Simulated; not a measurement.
# Which magnetic order has the lowest energy in FeO?

FeO (space group R3̄m, No. 166); a = 3.038 Å and c = 7.559 Å. Several collinear patterns were run to self-consistency, and a Heisenberg model was made from the exchange couplings of one of them. Level: PBEsol+U, with U = 4.5 eV on Fe d.

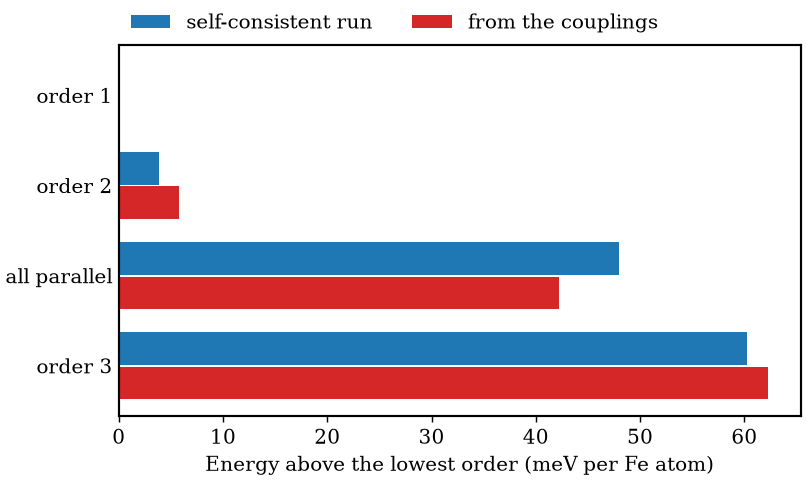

The table tells how many Fe neighbours at a given distance are antiparallel, for the strongest couplings that tell these orders apart (J in meV). Turning one neighbour from parallel to antiparallel adds 2J to the energy per atom.

| order | of 6 at 3.04 Å (J = 1.64) | of 6 at 3.07 Å (J = 0.94) | of 6 at 4.32 Å (J = −4.41) | self-consistent (meV) | from couplings (meV) |
| --- | --- | --- | --- | --- | --- |
| order 1 | 0 | 6 | 6 | 0.00 | 0.00 |
| order 2 | 4 | 2 | 6 | 3.87 | 5.79 |
| all parallel | 0 | 0 | 0 | 48.0 | 42.3 |
| order 3 | 4 | 4 | 0 | 60.3 | 62.3 |

Of the four collinear orders, order 1 is lowest, 3.87 meV under order 2. Order 3 costs the most, 60.3 meV. Other patterns weren't tried. A model of fixed couplings doesn't carry over well here: taken from small rotations in the lowest state, they are off by up to 5.72 meV. Whether the real crystal orders in this way isn't compared here.

Values given without a source come from calculations.

What the underlying runs cost (PBEsol+U, spin-polarised, FeO, cutoff 420 eV), all on 4 threads of Intel Xeon 6975P-C (Granite Rapids), shared host:

| run | atoms | k-mesh | wall time |
| --- | --- | --- | --- |
| SCF | 2 | 12×12×12 | 23 s |
| SCF | 4 | 12×6×12 | 16 s |
| SCF | 4 | 6×12×12 | 2.1 s |
| SCF | 4 | 12×12×6 | 11 s |
| SCF, exchange couplings and bands, from a saved state | 4 | 6×12×12 | 4.5 min |

Each time is that of one step. Some steps read the files of earlier runs, which need not all be listed here.
